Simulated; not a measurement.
# How the atoms sit in La₃Se₄

La₃Se₄, cubic, space group I4̄3d (No. 220), a = 9.073 Å. The picture shows the structure after relaxing cell and atoms with r²SCAN with D4 dispersion.

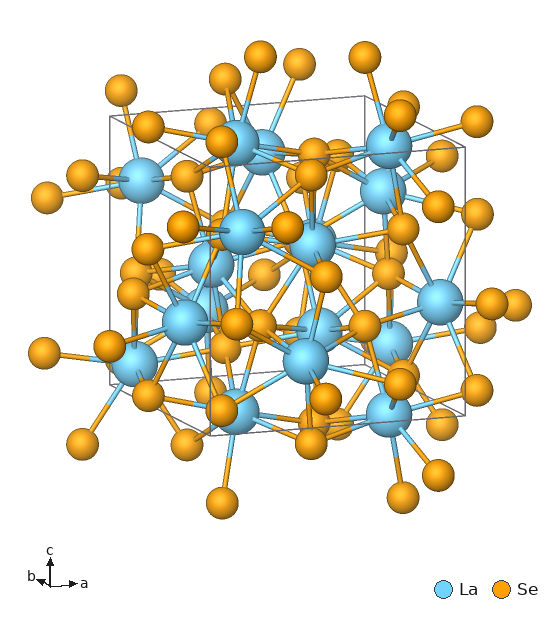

Thin lines mark the conventional cell. Atoms beyond the cell are drawn where they complete the neighbours of those inside.

Around each La lie eight Se, four at 3.06 Å and four at 3.23 Å. Each Se is bound to six La. The bonds link all atoms into one three-dimensional net.

The conventional cell holds 4 formula units in 746.9 Å³, which makes a density of 6.51 g/cm³. The relaxed cell's volume is 0.4 % larger than the measured one.

Run time: 53 s on 4 threads of Intel Xeon Platinum 8375C at 2.90GHz (Ice Lake), shared host (cell relaxation, r2SCAN-D4, La3Se4, 14 atoms, k-mesh 4×4×4, cutoff 500 eV).
